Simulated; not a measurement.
# Geometry relaxation of NH$_{3}$

- system: NH$_{3}$
- method: RKS PBE0-D4/def2-TZVP

Figures and captions count atoms from 1; the log counts them from 0 in places.

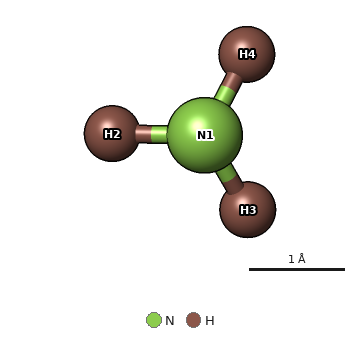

**Figure 1.** The input geometry (ball-and-stick view, seen at an oblique angle; atoms are numbered from 1 in the order of the input). Bond lengths as drawn: H–N 1.01 Å.

### Input file
```yaml
crystal:
  periodic: [false, false, false]
  atoms:
    - {symbol: N, position_ang: [1.062623, 0.668834, 1.038002]}
    - {symbol: H, position_ang: [1.910466, 0.111543, 1.060060]}
    - {symbol: H, position_ang: [0.685044, 0.711101, 1.977791]}
    - {symbol: H, position_ang: [1.308459, 1.611025, 0.756212]}
basis:
  gaussian: {orbitals: def2-TZVP}
hamiltonian: {xc: pbe0, dispersion: d4}
relax: {f_tol: 0.005, max_steps: 200}
```

Command:
```bash
dft run in.yaml --threads 8 --pin off --events-out ev --progress --plain --max-ram 19148MiB
```

### Log
```
Functional definition: PBE0
  name "PBE0"
  cite "Adamo & Barone, J. Chem. Phys. 110, 6158 (1999) doi:10.1063/1.478522"
  cite "Perdew, Burke & Ernzerhof, Phys. Rev. Lett. 77, 3865 (1996) doi:10.1103/PhysRevLett.77.3865"
  parent pbe
  parameter a = 0.25
  parameter kappa = 0.804
  parameter beta = 0.06672455060314922
  exchange = (1 - a)*pbe_x(kappa = kappa, mu = beta*pi^2/3) + a*exact_x
  correlation = pbe_c(beta = beta)
287 factors; their error is unknown
mean field evaluation 1: about -1532.4522 eV, gradient 5.4e1 eV
mean field evaluation 2: about -1527.9887 eV, gradient 6.8e1 eV
mean field evaluation 4: about -1537.7986 eV, gradient 1.3e-1 eV
mean field evaluation 8: about -1537.7969 eV, gradient 2.2e-1 eV
mean field -1537.79698603 eV, -56.5129968802 hartree, gradient 5.3e-5 eV, S^2 0.000000; 0 other end points of the search recorded, 0 dependent functions left out
the calculation of the forces begins
reference -1537.79700241 eV, -56.5129974822 hartree; 5, 5 occupied and 44, 44 virtual orbitals, 287 factors
relax step   1: F+E_penalty+E_count = -1537.80609178 eV  Δ(F+E_penalty+E_count) = +0.000e0 eV  max|allowed force component| = 1.394e-1 eV/Å  Δτ_max = 0.0000 Å  (21 SCF iters, accepted)
these checks for a lower state are left out or cut short: starts, cluster_reference, orbital_swaps, neighbouring_geometries, increment
287 factors; their error is unknown
mean field evaluation 16: about -1537.8005 eV, gradient 4.6e-4 eV
mean field -1537.79882004 eV, -56.5130642792 hartree, gradient 8.6e-6 eV, S^2 0.000000; 0 other end points of the search recorded, 0 dependent functions left out
the calculation of the forces begins
reference -1537.79883637 eV, -56.5130648792 hartree; 5, 5 occupied and 44, 44 virtual orbitals, 287 factors
relax step   2: F+E_penalty+E_count = -1537.80792213 eV  Δ(F+E_penalty+E_count) = -1.830e-3 eV  max|allowed force component| = 5.838e-2 eV/Å  Δτ_max = 0.0064 Å  (25 SCF iters, accepted)
these checks for a lower state are left out or cut short: starts, cluster_reference, orbital_swaps, neighbouring_geometries, increment
287 factors; their error is unknown
mean field -1537.79897323 eV, -56.5130699087 hartree, gradient 8.6e-6 eV, S^2 0.000000; 0 other end points of the search recorded, 0 dependent functions left out
the calculation of the forces begins
reference -1537.79898951 eV, -56.5130705068 hartree; 5, 5 occupied and 44, 44 virtual orbitals, 287 factors
relax step   3: F+E_penalty+E_count = -1537.80810259 eV  Δ(F+E_penalty+E_count) = -1.805e-4 eV  max|allowed force component| = 8.723e-2 eV/Å  Δτ_max = 0.0086 Å  (26 SCF iters, accepted)
these checks for a lower state are left out or cut short: starts, cluster_reference, orbital_swaps, neighbouring_geometries, increment
287 factors; their error is unknown
mean field evaluation 32: about -1537.7993 eV, gradient 4.9e-5 eV
mean field -1537.79931138 eV, -56.5130823353 hartree, gradient 8.6e-6 eV, S^2 0.000000; 0 other end points of the search recorded, 0 dependent functions left out
the calculation of the forces begins
reference -1537.79932766 eV, -56.5130829335 hartree; 5, 5 occupied and 44, 44 virtual orbitals, 287 factors
relax step   4: F+E_penalty+E_count = -1537.80842712 eV  Δ(F+E_penalty+E_count) = -3.245e-4 eV  max|allowed force component| = 1.239e-3 eV/Å  Δτ_max = 0.0020 Å  (26 SCF iters, accepted)
```

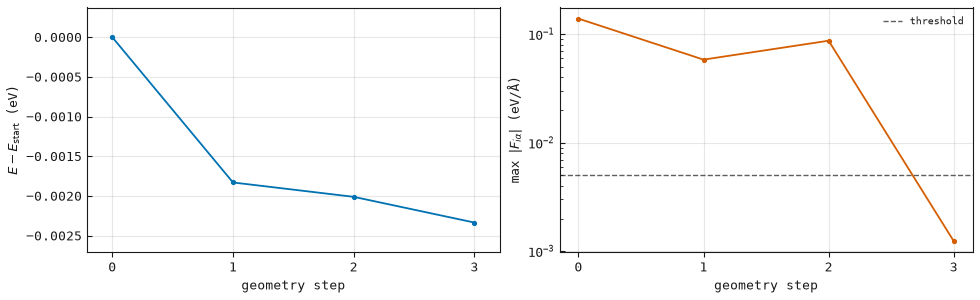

**Figure 2.** Progress of the relaxation, step by step (the first geometry is step 0 here and step 1 in the log). After 3 geometry steps the energy has fallen by 0.002 eV. The largest force component goes from 0.14 to 0.0012 eV/Å. The atom that moves furthest after the best rigid fit is N1 (0.013 Å). Largest moves by element: N 0.013 Å, H 0.010 Å. (Atoms are counted from 1 in the order of the input.)

```
287 factors; their error is unknown
mean field -1537.79931138 eV, -56.5130823353 hartree, gradient 8.6e-6 eV, S^2 0.000000; 1 other end points of the search recorded, 0 dependent functions left out
the calculation of the forces begins
reference -1537.79932766 eV, -56.5130829335 hartree; 5, 5 occupied and 44, 44 virtual orbitals, 287 factors
Total energy: -1537.80844339 eV, -56.5134179307 hartree
Atom 0 at     1.053848     0.664140     1.030046 Å, force    -0.000059    -0.000012    -0.000009 eV/Å
Atom 1 at     1.907264     0.120268     1.064884 Å, force    -0.000714     0.000848     0.000259 eV/Å
Atom 2 at     0.693251     0.712261     1.975032 Å, force     0.000953     0.000394    -0.001239 eV/Å
Atom 3 at     1.312229     1.605834     0.762103 Å, force    -0.000180    -0.001230     0.000989 eV/Å
Dipole moment:     0.234993     0.139507     0.222696 e Å
```

### Trajectory as extended XYZ (Å, eV, eV/Å), 4 frames, from step=1 to step=4
```
4
Properties=species:S:1:pos:R:3:forces:R:3 step=1 energy=-1537.80609
N     1.0626    0.6688    1.0380   -0.0197  -0.0410  -0.0410
H     1.9105    0.1115    1.0601   -0.1097   0.1394   0.0472
H     0.6850    0.7111    1.9778    0.1031   0.0060  -0.0780
H     1.3085    1.6110    0.7562    0.0263  -0.1044   0.0718
4
Properties=species:S:1:pos:R:3:forces:R:3 step=2 energy=-1537.80792
N     1.0588    0.6668    1.0345   -0.0584  -0.0338  -0.0550
H     1.9078    0.1168    1.0626    0.0043   0.0289   0.0237
H     0.6897    0.7115    1.9756    0.0299   0.0064   0.0103
H     1.3103    1.6075    0.7594    0.0243  -0.0015   0.0210
4
Properties=species:S:1:pos:R:3:forces:R:3 step=3 energy=-1537.80810
N     1.0530    0.6635    1.0291    0.0673   0.0344   0.0597
H     1.9088    0.1190    1.0647   -0.0855   0.0593   0.0002
H     0.6925    0.7126    1.9764    0.0371  -0.0065  -0.0848
H     1.3123    1.6074    0.7618   -0.0189  -0.0872   0.0249
4
Properties=species:S:1:pos:R:3:forces:R:3 step=4 energy=-1537.80843
N     1.0538    0.6641    1.0300   -0.0001   0.0000   0.0000
H     1.9073    0.1203    1.0649   -0.0007   0.0008   0.0003
H     0.6933    0.7123    1.9750    0.0010   0.0004  -0.0012
H     1.3122    1.6058    0.7621   -0.0002  -0.0012   0.0010
```

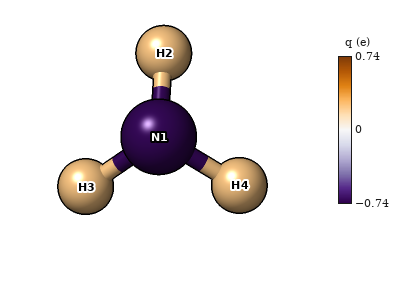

**Figure 3.** Mulliken charges, as the colour of each atom (ball-and-stick view, seen on its broad side; atoms are numbered from 1 in the order of the input; Mulliken charges depend strongly on the basis). By element: N −0.70 and H +0.23 e.

### Results in brief

```csv
quantity,value
outcome,converged
total energy,−1537.8084 eV
mean-field energy,−1537.7993 eV
dispersion energy,−0.0091 eV
SCF solution under orbital rotations,stable
largest force (length of the vector) at the end,0.002 eV/Å
dipole moment,1.69 D
hardware,"8 threads of Arm Neoverse V1, 23 GiB of memory available, shared host"
wall time,0.6 s (CPU time 2.6 s)
peak memory,0.5 GiB
```
